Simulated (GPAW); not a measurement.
# Bands of SnO along high-symmetry lines

Romarchite (SnO) (space group P4/nmm, No. 129), a = 3.799 Å and c = 4.841 Å. The plot shows bands taken from an LDA calculation by GPAW (a plane-wave cutoff of 600 eV). Dots are the computed points. Zero is the top of the valence band.

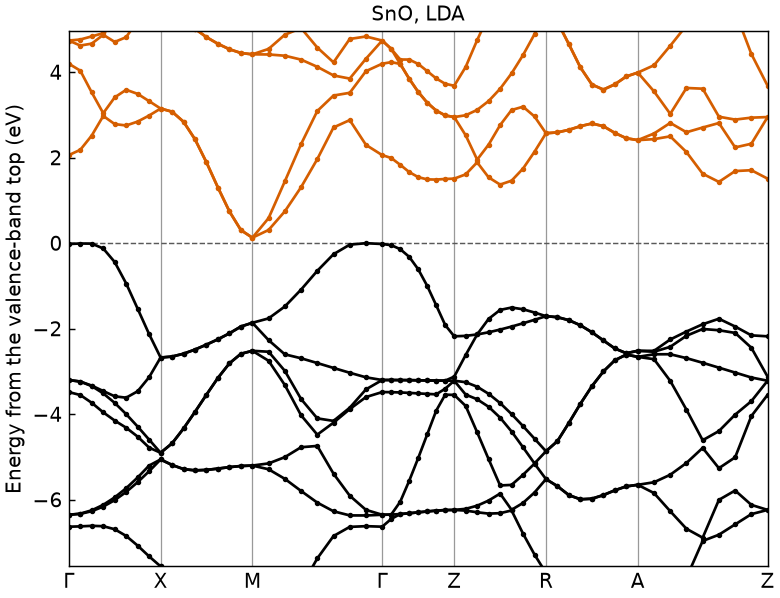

## Questions

1. Where on the path is the highest filled state?
2. Where does the lowest empty state lie?
3. Is the gap on this path direct, and how large is it?

## Answers

1. Between Γ and M (about 12 % of the way from Γ). Another maximum, between Γ and X (about 12 % of the way from Γ), lies only 7 meV lower.
2. At M.
3. Indirect, 0.13 eV; the smallest vertical gap is 1.97 eV.

Spin–orbit coupling is left out; with Sn in the crystal it would split and shift some of these bands, gaps included.

Measured cost of this study's runs, whether or not they are used above (GPAW, LDA, SnO, 4 atoms, cutoff 600 eV), all on 4 MPI ranks of Arm Neoverse V1, shared host:

| run | k-mesh | wall time |
| --- | --- | --- |
| SCF | 6×6×6 | 18 s |
| bands | – | 21 s |

Each time is that of one step. Some steps read the files of earlier runs, which need not all be listed here.
